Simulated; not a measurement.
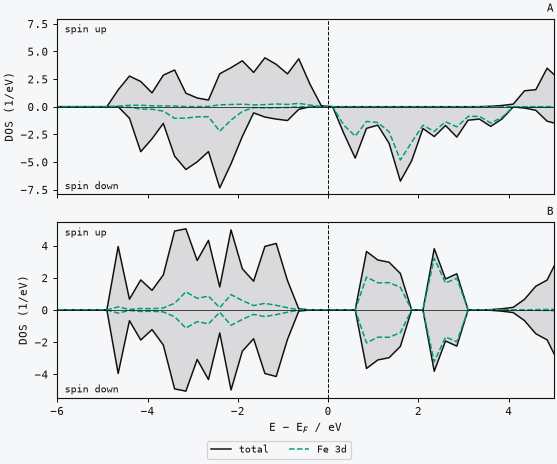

Spin-resolved densities of states of KFeS₂, space group C2/c (No. 15), 8 atoms in the cell, in two magnetic states on the same cell (spin down negative; each from its own Fermi level). Method: DFT with r2SCAN, PAW plane waves, U = 5.41 eV, J = 0.53 eV on Fe d, spin-polarised, 3×3×4 k mesh, 500 eV cutoff, Fermi-Dirac smearing of 0.1 eV.

### Which panel is which state: antiferromagnetic and ferromagnetic?

A is ferromagnetic (net moment 10.0 μB, local moments 10.0 μB in all, gap 0.47 eV); B is antiferromagnetic (net moment 0.0 μB, local moments 8.1 μB in all, gap 1.40 eV). Unequal spin channels mark a net moment; equal ones mean that moments cancel or are absent.

### Which of these states is lowest in energy?

The antiferromagnetic one; the ferromagnetic state lies 111 meV an atom higher. Other orders weren't compared here.

Of two timed runs behind this (inputs of 8 atoms), the shorter needed 2.5 min of wall time and the longer 4.7 min, on one thread (processor not recorded). The program was a development build.
